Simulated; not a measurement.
# C2H6F2Ge: single-point calculation

- system: C2H6F2Ge, SMILES [CH3][GeH]([F])[CH2]F
- method: RKS B2PLYP (frozen core)/def2-TZVPP

The geometry comes from this level: PBE0-D4/def2-TZVP.

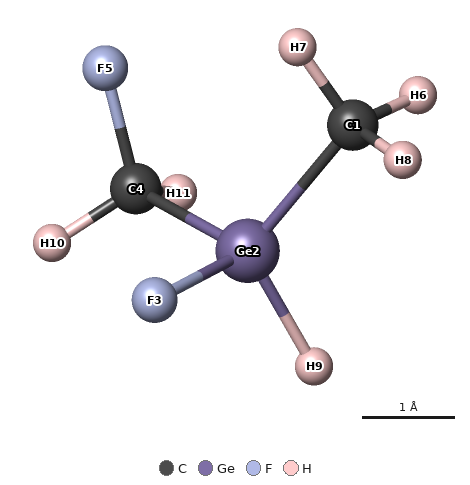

Fig. 1: The structure (ball-and-stick view, seen at a tilt; atoms are numbered from 1 in the order of the input). Sticks mark near contacts. Bond lengths as drawn: C–F 1.39 Å, C–Ge 1.93 to 1.97 Å, C–H 1.09 Å, F–Ge 1.75 Å and Ge–H 1.54 Å.

Input
```yaml
crystal:
  periodic: [false, false, false]
  atoms:
    - {symbol: C, position_ang: [-1.014959, 1.061198, -0.754327]}
    - {symbol: Ge, position_ang: [0.247368, -0.393794, -0.590288]}
    - {symbol: F, position_ang: [1.742137, 0.149698, -1.318826]}
    - {symbol: C, position_ang: [0.685867, -0.807862, 1.284468]}
    - {symbol: F, position_ang: [0.626429, 0.341806, 2.057260]}
    - {symbol: H, position_ang: [-1.994797, 0.756744, -0.382258]}
    - {symbol: H, position_ang: [-0.664105, 1.910537, -0.167860]}
    - {symbol: H, position_ang: [-1.108603, 1.357822, -1.799085]}
    - {symbol: H, position_ang: [-0.132143, -1.674525, -1.358239]}
    - {symbol: H, position_ang: [1.696073, -1.221238, 1.352226]}
    - {symbol: H, position_ang: [-0.018068, -1.537284, 1.697630]}
basis:
  gaussian: {orbitals: def2-TZVPP}
hamiltonian: {xc: {name: B2PLYP}}
```

Machine: 4 threads of Arm Neoverse V1, 23 GiB of memory available, shared host.

Run as:
```bash
dft run in.yaml --threads 4 --pin off --events-out ev --progress --plain --max-ram 10444MiB
```

Output
```
Functional definition: B2PLYP
  name "B2PLYP"
  cite "Grimme, J. Chem. Phys. 124, 034108 (2006) doi:10.1063/1.2148954"
  cite "Becke, Phys. Rev. A 38, 3098 (1988) doi:10.1103/PhysRevA.38.3098"
  cite "Lee, Yang & Parr, Phys. Rev. B 37, 785 (1988) doi:10.1103/PhysRevB.37.785"
  parameter a = 0.53
  parameter c = 0.27
  exchange = (1 - a)*b88_x + a*exact_x
  correlation = (1 - c)*lyp_c + c*(mp2_os + mp2_ss)
1563 factors; integrals over basis functions are off by at most 1.2e-3 eV
mean field evaluation 1: about -64098.0700 eV, gradient 5.5e1 eV
mean field evaluation 2: about -64098.1581 eV, gradient 5.5e1 eV
mean field evaluation 4: about -64103.4678 eV, gradient 6.7e0 eV
mean field evaluation 8: about -64103.5439 eV, gradient 5.5e-1 eV
mean field evaluation 16: about -64103.5443 eV, gradient 1.3e-4 eV
mean field -64103.54428991 eV, -2355.7618017114 hartree, gradient 3.4e-6 eV, S^2 0.000000; 0 other end points of the search recorded, 0 dependent functions left out
13 core orbitals not correlated: weight in the atoms' cores, before any rotation towards them, 1.000 or more for the frozen orbitals, at most 0.000 for the correlated occupied ones
reference -64103.54445758 eV, -2355.7618078732 hartree; 21, 21 occupied and 222, 222 virtual orbitals, 1563 factors
second order -36.05352801 eV of doubles, -0.00000000 eV of singles
Total energy: -64113.27891015 eV, -2356.1195424067 hartree
```

Key numbers

```tsv
quantity	value
outcome	converged
total energy	−64113.2789 eV
mean-field energy	−64103.5445 eV
SCF solution under orbital rotations	stable
wall time	7.5 s (CPU time 28 s)
peak memory	0.71 GiB
```
